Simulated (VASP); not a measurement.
# FeCo2NiTe4 under several levels and settings

Several runs on FeCo2NiTe4, each with its own level, job or cell. The steps: rough relaxation of the start cell, reference run, density, ELF and potential (PBEsol + D3 + U, atoms displaced), relaxing cell and atoms (optB86b-vdW, through ASE), self-consistent run (PBE + U, cell compressed, through ASE), changed input, relaxing cell and atoms (PBE + D4 + SOC, cell compressed, through ASE) and total and projected DOS (revPBE + D3 + U), changed input. The cell is invented: it takes the structure of a Materials Project entry for CoNiTe2 (space group 164 there), with some of its atoms replaced by other elements, volume scaled by an estimate. It may not be a known or stable phase.

Method: PBE, spin-polarised from a ferromagnetic start; plane waves and PAW (Te, Ni, Co, Fe), in the first sound run; inputs show where later runs differ, in VASP 6.6.1.

**1. Starting point**

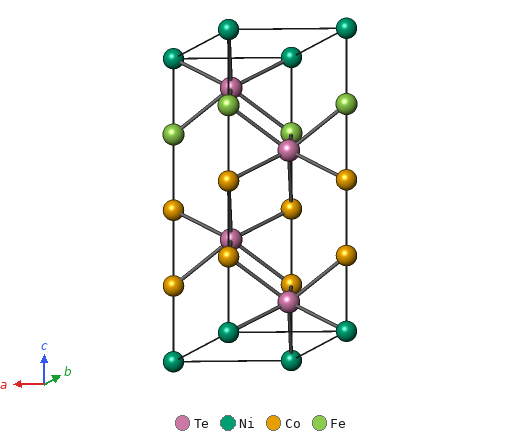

The cell as given, from a free direction (tellurium pink, nickel teal, cobalt orange, iron green). Bonds to atoms that aren't drawn are left out. Some periodic images of atoms are drawn too.

**2. Rough relaxation of the start cell**

The start is only an estimate, so a cheap relaxation brings it near a minimum before any careful run. PBE, the usual starting point, adds the gradient of the density.

INCAR

```
SYSTEM = FeCo2NiTe4
PREC = Normal
ENCUT = 400
EDIFF = 1E-05
NELM = 60
ISMEAR = -1
SIGMA = 0.05
LREAL = .FALSE.
ALGO = Fast
GGA = PE
NBANDS = 42
ISPIN = 2
MAGMOM = 0 0 0 0 1 2 2 3
LMAXMIX = 4
LORBIT = 11
LWAVE = .FALSE.
LCHARG = .FALSE.
KPAR = 4
IBRION = 2
NSW = 40
ISIF = 3
EDIFFG = -0.04
```

POSCAR

```
FeCo2NiTe4
1.0
    3.9699980000      0.0000000000      0.0000000000
   -1.9849990000      3.4381190000      0.0000000000
    0.0000000000      0.0000000000     10.6140780000
Te Ni Co Fe
4 1 2 1
Direct
    0.3333333300      0.6666666700      0.6301610000
    0.3333333300      0.6666666700      0.1301610000
    0.6666666700      0.3333333300      0.8698390000
    0.6666666700      0.3333333300      0.3698390000
    0.0000000000      0.0000000000      0.0000000000
    0.0000000000      0.0000000000      0.2500000000
    0.0000000000      0.0000000000      0.5000000000
    0.0000000000      0.0000000000      0.7500000000
```

KPOINTS

```
Automatic mesh
0
Gamma
5 5 2
0 0 0
```

The projector-augmented-wave data sets are Te, Ni, Co and Fe (PBE family, release 64).

The run is started by

```
$ mpirun -np 4 vasp_std
```

Log:

```text
[banner, memory and clock lines left out]
running    4 mpi-ranks, on    1 nodes
 distrk:  each k-point on    1 cores,    4 groups
 distr:  one band on    1 cores,    1 groups

 POSCAR found type information on POSCAR TeNiCoFe
 POSCAR found :  4 types and       8 ions
 LDA part: xc-table for (Slater+PW92), standard interpolation
 POSCAR, INCAR and KPOINTS ok, starting setup
 FFT: planning ... GRIDC
 FFT: planning ... GRID_SOFT
 FFT: planning ... GRID
 WAVECAR not read
 entering main loop
       N       E                     dE             d eps       ncg     rms          rms(c)
DAV:   1     0.395814248886E+03    0.39581E+03   -0.20486E+04  1680   0.119E+03
DAV:   2    -0.797540133904E+01   -0.40379E+03   -0.38575E+03  1684   0.307E+02
DAV:   3    -0.408160869325E+02   -0.32841E+02   -0.30572E+02  2004   0.102E+02
DAV:   4    -0.422386251236E+02   -0.14225E+01   -0.14086E+01  2096   0.204E+01
DAV:   5    -0.422887476692E+02   -0.50123E-01   -0.50082E-01  2234   0.394E+00    0.246E+01
RMM:   6    -0.483813261226E+02   -0.60926E+01   -0.43209E+01  1680   0.521E+01    0.332E+01
RMM:   7    -0.426271292587E+02    0.57542E+01   -0.11515E+01  1680   0.280E+01    0.247E+01
RMM:   8    -0.438368176272E+02   -0.12097E+01   -0.59428E+00  1680   0.193E+01    0.267E+01
RMM:   9    -0.464846473753E+02   -0.26478E+01   -0.53762E+00  1685   0.186E+01    0.444E+01
RMM:  10    -0.407257896240E+02    0.57589E+01   -0.52377E+00  1687   0.176E+01    0.748E+00
RMM:  11    -0.406683736867E+02    0.57416E-01   -0.54340E-01  1685   0.520E+00    0.572E+00
RMM:  12    -0.409050673398E+02   -0.23669E+00   -0.41945E-01  1687   0.488E+00    0.910E+00
RMM:  13    -0.405992831118E+02    0.30578E+00   -0.18349E-01  1685   0.331E+00    0.202E+00
RMM:  14    -0.406293070995E+02   -0.30024E-01   -0.88733E-02  1685   0.135E+00    0.133E+00
RMM:  15    -0.406352191704E+02   -0.59121E-02   -0.27237E-02  1694   0.111E+00    0.838E-01
RMM:  16    -0.406341461483E+02    0.10730E-02   -0.77480E-03  1796   0.393E-01    0.518E-01
RMM:  17    -0.406335512775E+02    0.59487E-03   -0.16655E-03  1800   0.217E-01    0.344E-01
RMM:  18    -0.406334513367E+02    0.99941E-04   -0.16723E-03  1686   0.221E-01    0.202E-01
RMM:  19    -0.406334523442E+02   -0.10074E-05   -0.45943E-04  1708   0.157E-01    0.977E-02
RMM:  20    -0.406334759857E+02   -0.23642E-04   -0.17934E-04  1833   0.577E-02    0.555E-02
RMM:  21    -0.406335124572E+02   -0.36471E-04   -0.46021E-05  1435   0.393E-02    0.470E-02
RMM:  22    -0.406335281967E+02   -0.15739E-04   -0.29847E-05  1261   0.288E-02    0.289E-02
RMM:  23    -0.406335310405E+02   -0.28438E-05   -0.17433E-05  1120   0.203E-02
   1 F= -.40633531E+02 E0= -.40596465E+02  d E =-.406335E+02  mag=     1.7956
 curvature:   0.00 expect dE= 0.000E+00 dE for cont linesearch  0.000E+00
 trial: gam= 0.00000 g(F)=  0.137E-01 g(S)=  0.193E-01 ort = 0.000E+00 (trialstep = 0.100E+01)
 search vector abs. value=  0.330E-01
 bond charge predicted
       N       E                     dE             d eps       ncg     rms          rms(c)
DAV:   1    -0.408995917754E+02   -0.26606E+00   -0.36417E+00  1896   0.183E+01    0.477E+00
RMM:   2    -0.418595439078E+02   -0.95995E+00   -0.49627E+00  1680   0.167E+01    0.129E+01
RMM:   3    -0.414025850072E+02    0.45696E+00   -0.16025E+00  1680   0.102E+01    0.113E+01
RMM:   4    -0.406961608397E+02    0.70642E+00   -0.58098E-01  1680   0.639E+00    0.286E+00
RMM:   5    -0.406762295656E+02    0.19931E-01   -0.10544E-01  1680   0.208E+00    0.200E+00
RMM:   6    -0.406711318663E+02    0.50977E-02   -0.45497E-02  1682   0.146E+00    0.182E+00
RMM:   7    -0.406605919060E+02    0.10540E-01   -0.24350E-02  1680   0.112E+00    0.126E+00
RMM:   8    -0.406527906594E+02    0.78012E-02   -0.90783E-03  1683   0.691E-01    0.418E-01
RMM:   9    -0.406533773146E+02   -0.58666E-03   -0.26652E-03  1709   0.228E-01    0.369E-01
RMM:  10    -0.406545654051E+02   -0.11881E-02   -0.15891E-03  1764   0.221E-01    0.348E-01
RMM:  11    -0.406560845765E+02   -0.15192E-02   -0.33865E-03  1942   0.235E-01    0.243E-01
RMM:  12    -0.406564601722E+02   -0.37560E-03   -0.46580E-04  1743   0.111E-01    0.249E-01
RMM:  13    -0.406583377335E+02   -0.18776E-02   -0.55920E-03  2253   0.363E-01    0.172E-01
RMM:  14    -0.406597499113E+02   -0.14122E-02   -0.50092E-03  2232   0.367E-01    0.129E-01
RMM:  15    -0.406597574500E+02   -0.75388E-05   -0.13870E-04  1667   0.755E-02    0.141E-01
RMM:  16    -0.406605788640E+02   -0.82141E-03   -0.33512E-03  2368   0.307E-01    0.898E-02
RMM:  17    -0.406608162113E+02   -0.23735E-03   -0.53070E-04  1963   0.121E-01    0.733E-02
RMM:  18    -0.406609743607E+02   -0.15815E-03   -0.36631E-04  1859   0.927E-02    0.607E-02
RMM:  19    -0.406611418419E+02   -0.16748E-03   -0.69954E-04  2034   0.121E-01    0.491E-02
RMM:  20    -0.406612156985E+02   -0.73857E-04   -0.36851E-04  1913   0.930E-02    0.269E-02
RMM:  21    -0.406612531390E+02   -0.37440E-04   -0.20629E-04  1781   0.676E-02    0.221E-02
RMM:  22    -0.406612638784E+02   -0.10739E-04   -0.34428E-05  1271   0.265E-02    0.195E-02
RMM:  23    -0.406612688406E+02   -0.49622E-05   -0.20820E-05  1162   0.232E-02
   2 F= -.40661269E+02 E0= -.40625796E+02  d E =-.277378E-01  mag=     0.2920
[... from here on, the cycles between the ionic steps are left out ...]
   3 F= -.40663464E+02 E0= -.40628312E+02  d E =-.299326E-01  mag=     0.2671
   4 F= -.40660377E+02 E0= -.40625854E+02  d E =-.268460E-01  mag=     0.1944
   5 F= -.40663488E+02 E0= -.40628421E+02  d E =-.299572E-01  mag=     0.1579
   6 F= -.40663686E+02 E0= -.40628500E+02  d E =-.301549E-01  mag=     0.1441
   7 F= -.40663691E+02 E0= -.40628382E+02  d E =-.301595E-01  mag=     0.1353
   8 F= -.40672742E+02 E0= -.40637647E+02  d E =-.905137E-02  mag=     0.1084
   9 F= -.40675416E+02 E0= -.40640543E+02  d E =-.117253E-01  mag=     0.0733
  10 F= -.40675504E+02 E0= -.40640678E+02  d E =-.118130E-01  mag=     0.0563
  11 F= -.40677152E+02 E0= -.40642285E+02  d E =-.164873E-02  mag=     0.0368
  12 F= -.40677146E+02 E0= -.40642250E+02  d E =-.164245E-02  mag=     0.0301
  13 F= -.40676364E+02 E0= -.40641463E+02  d E =-.860145E-03  mag=     0.0210
  14 F= -.40677021E+02 E0= -.40642128E+02  d E =-.151712E-02  mag=     0.0152
  15 F= -.40677105E+02 E0= -.40642213E+02  d E =-.160185E-02  mag=     0.0126
  16 F= -.40677126E+02 E0= -.40642225E+02  d E =-.162199E-02  mag=     0.0109
  17 F= -.40676929E+02 E0= -.40642741E+02  d E =0.196490E-03  mag=     0.0060
 trial-energy change:    0.000196  1 .order    0.000140   -0.003157    0.003436
 step:   0.5097(harm=  0.5239)  dis= 0.00089  next Energy=   -40.677855 (dE=-0.730E-03)
 bond charge predicted
       N       E                     dE             d eps       ncg     rms          rms(c)
DAV:   1    -0.406893236472E+02   -0.12387E-01   -0.15790E-01  1800   0.396E+00    0.101E+00
RMM:   2    -0.407279365183E+02   -0.38613E-01   -0.20096E-01  1680   0.326E+00    0.239E+00
RMM:   3    -0.407125445148E+02    0.15392E-01   -0.77962E-02  1680   0.230E+00    0.263E+00
RMM:   4    -0.406793815726E+02    0.33163E-01   -0.21720E-02  1680   0.123E+00    0.500E-01
RMM:   5    -0.406788182791E+02    0.56329E-03   -0.34156E-03  1680   0.354E-01    0.348E-01
RMM:   6    -0.406783799987E+02    0.43828E-03   -0.18543E-03  1680   0.313E-01    0.318E-01
RMM:   7    -0.406778293951E+02    0.55060E-03   -0.57409E-04  1684   0.181E-01    0.999E-02
RMM:   8    -0.406777713800E+02    0.58015E-04   -0.10292E-04  1620   0.646E-02    0.518E-02
RMM:   9    -0.406777599834E+02    0.11397E-04   -0.32904E-05  1332   0.353E-02    0.234E-02
RMM:  10    -0.406777577088E+02    0.22746E-05   -0.17861E-05  1083   0.268E-02
  18 F= -.40677758E+02 E0= -.40643194E+02  d E =-.632102E-03  mag=     0.0036
 curvature:  -0.26 expect dE=-0.415E-04 dE for cont linesearch -0.878E-06
 trial: gam= 0.02079 g(F)=  0.153E-03 g(S)=  0.532E-05 ort = 0.984E-04 (trialstep = 0.977E+00)
 search vector abs. value=  0.164E-03
 reached required accuracy - stopping structural energy minimisation
```

Wall time 1.8 min (4 MPI ranks of Intel Xeon 6975P-C (Granite Rapids), shared host); peak memory 0.9 GiB; 7.3 min of CPU time.

Lines that name or quote the potential files are left out of all logs, and their timing lines are given in words.

Parts of OUTCAR (step 2):

```text
ion  position               nearest neighbor table
   1  0.333  0.667  0.630-   8 2.62   8 2.62   8 2.62   7 2.68   7 2.68   7 2.68   3 3.42   3 3.42
                             3 3.42   4 3.59   4 3.59   4 3.59
   2  0.333  0.667  0.130-   6 2.62   6 2.62   6 2.62   5 2.68   5 2.68   5 2.68   4 3.42   4 3.42
                             4 3.42   3 3.59   3 3.59   3 3.59
   3  0.667  0.333  0.870-   8 2.62   8 2.62   8 2.62   5 2.68   5 2.68   5 2.68   1 3.42   1 3.42
                             1 3.42   2 3.59   2 3.59   2 3.59
   4  0.667  0.333  0.370-   6 2.62   6 2.62   6 2.62   7 2.68   7 2.68   7 2.68   2 3.42   2 3.42
                             2 3.42   1 3.59   1 3.59   1 3.59
   5  0.000  0.000  0.000-   6 2.65   8 2.65   2 2.68   3 2.68   3 2.68   2 2.68   3 2.68   2 2.68

  LATTYP: Found a hexagonal cell.
 ALAT       =     3.9699980000
 C/A-ratio  =     2.6735726315

 Subroutine GETGRP returns: Found  6 space group operations
 (whereof  6 operations were pure point group operations)

The static configuration has the point symmetry C_3v.

 Found     10 irreducible k-points:

   k-points           NKPTS =     10   k-points in BZ     NKDIM =     10   number of bands    NBANDS=     42

   dimension x,y,z NGX =    20 NGY =   20 NGZ =   54
   dimension x,y,z NGXF=    40 NGYF=   40 NGZF=  108

   ENCUT  =  400.0 eV  29.40 Ry    5.42 a.u.   6.47  6.47 17.31*2*pi/ulx,y,z

   NELECT =      60.0000    total number of electrons

 k-points in reciprocal lattice and weights: Automatic mesh
   0.00000000  0.00000000  0.00000000       0.020
   0.20000000  0.00000000  0.00000000       0.120
   0.40000000 -0.00000000  0.00000000       0.120
   0.20000000  0.20000000  0.00000000       0.120
   0.40000000  0.20000000  0.00000000       0.120
   0.00000000  0.00000000  0.50000000       0.020
   0.20000000  0.00000000  0.50000000       0.120
   0.40000000 -0.00000000  0.50000000       0.120
   0.20000000  0.20000000  0.50000000       0.120
   0.40000000  0.20000000  0.50000000       0.120

 average (electrostatic) potential at core
       1 -85.5517       2 -85.4743       3 -85.4635       4 -85.5673       5 -81.3973
       6 -78.3338       7 -78.3312       8 -39.0277

 E-fermi :   9.8869

 spin component 1
 k-point     1 :       0.0000    0.0000    0.0000
  band No.  band energies     occupation
    ...
     24       9.0129      1.00000
     25       9.0129      1.00000
     26       9.2645      1.00000
     27       9.3072      0.99999
     28       9.3072      0.99999
     29      10.4915      0.00001
     30      10.9715      0.00000
     31      10.9716      0.00000
     32      11.2264      0.00000
     33      11.4361      0.00000
    ...

 k-point     2 :       0.2000    0.0000    0.0000
  band No.  band energies     occupation
    ...
     24       8.9851      1.00000
     25       9.2100      1.00000
     26       9.3282      0.99999
     27       9.4096      0.99993
     28       9.5891      0.99741
     29      10.0086      0.08060
     30      10.2284      0.00108
     31      10.4203      0.00002
     32      10.5570      0.00000
     33      10.7136      0.00000
    ...

 k-point     3 :       0.4000   -0.0000    0.0000
  band No.  band energies     occupation
    ...
     27       9.1166      1.00000
     28       9.2956      0.99999
     29       9.3902      0.99995
     30       9.7445      0.94526
     31       9.8745      0.56173
     32      10.3503      0.00009
     33      10.5832      0.00000
     34      10.9577      0.00000
     35      11.3191      0.00000
     36      12.5718      0.00000
    ...

 k-point     4 :       0.2000    0.2000    0.0000
  band No.  band energies     occupation
    ...
     27       9.2434      1.00000
     28       9.3194      0.99999
     29       9.5499      0.99882
     30       9.7014      0.97612
     31       9.7819      0.89085
     32      10.6475      0.00000
     33      10.7459      0.00000
     34      11.0012      0.00000
     35      11.4337      0.00000
     36      11.5134      0.00000
    ...

 k-point     5 :       0.4000    0.2000    0.0000
  band No.  band energies     occupation
    ...
     27       9.0161      1.00000
     28       9.2277      1.00000
     29       9.2788      0.99999
     30       9.4532      0.99983
     31       9.5393      0.99904
     32       9.9956      0.10218
     33      10.4122      0.00003
     34      10.8741      0.00000
     35      12.1211      0.00000
     36      12.2739      0.00000
    ...

 k-point     6 :       0.0000    0.0000    0.5000
  band No.  band energies     occupation
    ...
     22       8.7100      1.00000
     23       9.0250      1.00000
     24       9.0250      1.00000
     25       9.6146      0.99571
     26       9.8414      0.71321
     27       9.9388      0.26159
     28       9.9919      0.10904
     29       9.9919      0.10903
     30      10.1685      0.00357
     31      10.2854      0.00035
    ...

  Total        0.0209921      0.0209920     -0.0010708      0.0000000      0.0000000      0.0000000
  in kB        0.2370986      0.2370986     -0.0120946      0.0000000      0.0000000      0.0000000
  external PRESSURE =       0.1540342 kB  Pullay stress =       0.0000000 kB

  energy-cutoff  :      400.00
  volume of cell :      141.85
      direct lattice vectors                 reciprocal lattice vectors
     3.927360900  0.000000000 -0.000000000     0.254623913  0.147007190  0.000000000
    -1.963680450  3.401194192  0.000000000    -0.000000000  0.294014380  0.000000000
    -0.000000000 -0.000000000 10.619503598     0.000000000  0.000000000  0.094166360

 POSITION                                       TOTAL-FORCE (eV/Angst)
 -----------------------------------------------------------------------------------
     -0.00000      2.26746      6.64684        -0.000000     -0.000000      0.003635
     -0.00000      2.26746      1.39576        -0.000000     -0.000000      0.015769
      1.96368      1.13373      9.20964         0.000000      0.000000     -0.031419
      1.96368      1.13373      3.98486        -0.000000     -0.000000      0.013035
     -0.00000     -0.00000     10.61317         0.000000      0.000000     -0.013602
     -0.00000     -0.00000      2.67558        -0.000000     -0.000000      0.031766
     -0.00000     -0.00000      5.31854        -0.000000     -0.000000      0.004107
     -0.00000     -0.00000      7.94337         0.000000      0.000000     -0.023291
 -----------------------------------------------------------------------------------
    total drift:                               -0.000001     -0.000003      0.000709

  FREE ENERGIE OF THE ION-ELECTRON SYSTEM (eV)
  ---------------------------------------------------
  free  energy   TOTEN  =       -40.6777577088 eV

  energy  without entropy=      -40.6086303720  energy(sigma->0) =      -40.64319404

 reached required accuracy - stopping structural energy minimisation

 total charge
# of ion       s       p       d       tot
------------------------------------------
    1        1.349   1.919   0.118   3.386
    2        1.368   1.901   0.102   3.370
    3        1.357   1.918   0.108   3.383
    4        1.357   1.903   0.112   3.372
    5        0.396   0.399   8.477   9.271
    6        0.382   0.423   7.502   8.307
    7        0.380   0.411   7.493   8.284
    8        0.382   0.435   6.525   7.342
--------------------------------------------------
tot          6.972   9.307  30.436  46.715

 magnetization (x)
# of ion       s       p       d       tot
------------------------------------------
    1        0.000  -0.000  -0.000  -0.000
    2        0.000   0.000   0.000   0.000
    3        0.000  -0.000  -0.000   0.000
    4        0.000  -0.000   0.000  -0.000
    5       -0.000  -0.000   0.000   0.000
    6        0.000   0.000  -0.000  -0.000
    7        0.000   0.000   0.002   0.002
    8        0.000   0.000   0.002   0.002
--------------------------------------------------
tot          0.000   0.000   0.003   0.003

[... 6 further parts left out ...]
```

The moments of the start collapse, so the state is non-magnetic; other starts or orders were not tried. The k-mesh is coarse for a metal. LASPH is off, so gradient terms of the non-spherical density inside the spheres are left out; for open d or f shells this can shift gaps and moments. This relaxation is a rough one on cheap settings, only to bring the start near its minimum. The run keeps the 6 symmetry operations of its start, so it cannot find a distortion of lower symmetry.

(Continued in part 2 of 7.)

[Lines on the potential files, build, host, timing and source positions are cut from VASP's logs without a mark.]

[Logs are printed without paths, hosts, clocks, repeated set-up lines and the standing remarks that a program may print on its own settings, such as how far it seeks lower states.]

[Hosts, paths, dates, database ids (printed as entryN), source tags and the programs' standing remarks are cut or masked in the printed files.]

[A measured line is paired with the nearest computed mode of its activity, which favours agreement.]

[In band tables of VASP the shares of atoms and orbitals are scaled to a sum of 1 inside the atoms' spheres.]
